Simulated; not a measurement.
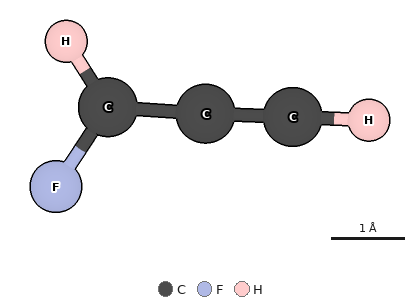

*The structure as given in the input (ball-and-stick view, seen at a tilt).*

Run report: C3H2F, single-point calculation

System: C3H2F, multiplicity 2.
Method: UKS wB97M-V/def2-TZVPP.

The geometry is a minimum found at another level. The geometry comes from this level: PBE0-D4/def2-TZVP.

### The input
```yaml
crystal:
  periodic: [false, false, false]
  atoms:
    - {symbol: C, position_ang: [-0.535858, 1.176494, -0.825408]}
    - {symbol: C, position_ang: [-0.099221, 0.252575, -0.162321]}
    - {symbol: C, position_ang: [0.412357, -0.757831, 0.598420]}
    - {symbol: F, position_ang: [-0.046405, -2.000888, 0.453647]}
    - {symbol: H, position_ang: [-0.917263, 1.980620, -1.409139]}
    - {symbol: H, position_ang: [1.186399, -0.650960, 1.344800]}
basis:
  gaussian: {orbitals: def2-TZVPP}
magnetization: {spin_polarized: true, initial_magnetization: 1}
hamiltonian: {xc: {name: wB97M-V}}
```

Machine: 2 threads of Arm Neoverse V1, 23 GiB of memory available, shared host.

Launched with:
```bash
dft run in.yaml --threads 2 --pin off --events-out ev --progress --plain --max-ram 4352MiB
```

### What the program printed
```
Functional definition: wB97M-V
  name "wB97M-V"
  cite "Mardirossian & Head-Gordon, J. Chem. Phys. 144, 214110 (2016) doi:10.1063/1.4952647"
  cite "Becke, J. Chem. Phys. 107, 8554 (1997) doi:10.1063/1.475007"
  cite "Vydrov & Van Voorhis, J. Chem. Phys. 133, 244103 (2010) doi:10.1063/1.3521275"
  # Of w^i u^j: cxij and so on, Table III.
  parameter omega = 0.3/bohr
  parameter cx = 0.15
  parameter cx01 = 1.007
  parameter cx10 = 0.259
  parameter css00 = 0.443
  parameter css04 = -1.437
  parameter css10 = -4.535
  parameter css20 = -3.390
  parameter css43 = 4.278
  parameter cos00 = 1.000
  parameter cos10 = 1.358
  parameter cos20 = 2.924
  parameter cos21 = -8.812
  parameter cos60 = -1.390
  parameter cos61 = 9.142
  parameter b = 6.0
  parameter c = 0.01
  gx(w, u) = 1 - cx + cx01*u + cx10*w
  gss(w, u) = css00 + css04*u^4 + css10*w + css20*w^2 + css43*w^4*u^3
  gos(w, u) = cos00 + cos10*w + (cos20 + cos21*u)*w^2 + (cos60 + cos61*u)*w^6
  exchange = spin_sum(e_x_unif_sr(omega)*gx(b97_w, b97_u_x)) + cx*exact_x_sr(omega) + exact_x_lr(omega)
  correlation = spin_sum(e_c_pw_mod_same_spin*gss(b97_w, b97_u_same))
      + integral(e_c_pw_mod_opposite_spin*gos(b97_w_opposite, b97_u_opposite)) + vv10(b, c)
814 factors; their error is unknown
186 factors; integrals over basis functions are off by at most 8.0e-6 eV
mean field evaluation 1: about -5854.5458 eV, gradient 2.5e1 eV
mean field evaluation 2: about -5855.9908 eV, gradient 1.7e1 eV
mean field evaluation 4: about -5857.1945 eV, gradient 1.6e0 eV
mean field evaluation 8: about -5857.2172 eV, gradient 1.1e-1 eV
mean field evaluation 16: about -5857.2205 eV, gradient 1.1e-3 eV
mean field -5857.22046918 eV, -215.2488820758 hartree, gradient 2.6e-5 eV, S^2 0.772372; 0 other end points of the search recorded, 0 dependent functions left out
reference -5857.22050498 eV, -215.2488833915 hartree; 15, 14 occupied and 137, 138 virtual orbitals, 814 factors
Total energy: -5857.22050498 eV, -215.2488833915 hartree
```

### Results in brief

```json
{"quantity": "outcome", "value": "converged"}
{"quantity": "total energy", "value": "−5857.2205 eV"}
{"quantity": "⟨S²⟩", "value": "0.772"}
{"quantity": "SCF solution under orbital rotations", "value": "stable"}
{"quantity": "wall time", "value": "8 s (CPU time 16 s)"}
{"quantity": "peak memory", "value": "0.42 GiB"}
```
